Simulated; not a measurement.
# Phonons of HfS₂, coloured by their Grüneisen parameters

HfS₂, trigonal, space group P3̄m1 (No. 164); a = 3.593 Å and c = 5.946 Å. Phonons computed with PBEsol by density-functional perturbation theory on 3 × 3 × 2 wavevectors (a plane-wave cutoff of 420 eV and 9 × 9 × 6 k-points).

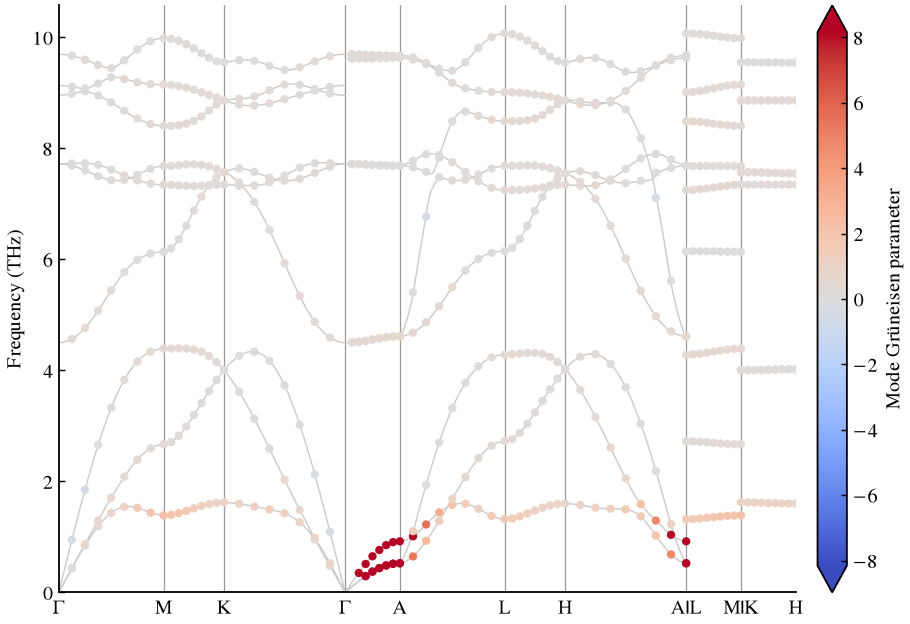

The Grüneisen parameter of a mode, −d ln ω / d ln V, tells how its frequency responds to a change of volume; here it comes from phonons at 98.5 and 101.5 % of the volume. Apart from Γ itself it runs on this path from −0.50 (between Γ and M, about 12 % of the way from Γ, 0.95 THz) to 11.75 (at A, 0.92 THz).

Its layers are held together partly by dispersion forces, which PBEsol leaves out, so spacings and soft modes between them are uncertain.

The run (DFPT phonons, PBEsol, HfS2, 3 atoms, k-mesh 9×9×6, cutoff 420 eV, q-mesh 3×3×2) took 16 s on 1 × NVIDIA GB200 (shared by up to 2 runs) with 18 threads of Arm Neoverse V2, shared host.
